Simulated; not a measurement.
# How the atoms sit in RuS₂

RuS₂ (space group Pa3̄, No. 205); a = 5.617 Å. This is the relaxed structure, by r²SCAN with rVV10 dispersion.

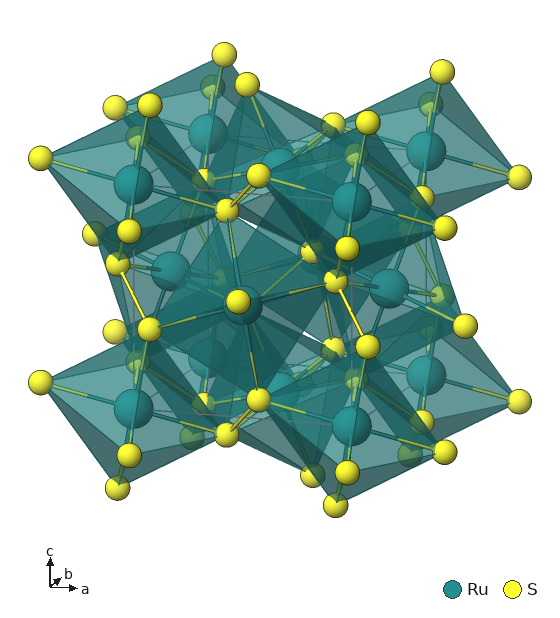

The Ru atoms sit inside the shaded polyhedra. The frame is the conventional cell. Atoms beyond the cell are drawn where they complete the neighbours of those inside.

Each Ru has six S neighbours, 2.35 Å away, at the corners of an octahedron. The RuS₆ octahedra share corners with one another. Each S is bound to three Ru and one S. The bonds link all atoms into one three-dimensional net.

The conventional cell holds 4 formula units in 177.2 Å³, which makes a density of 6.19 g/cm³.

Measured cost: 33 s on 4 threads of Arm Neoverse V1, shared host (cell relaxation, r2SCAN+rVV10, RuS2, 12 atoms, k-mesh 4×4×4, cutoff 500 eV).
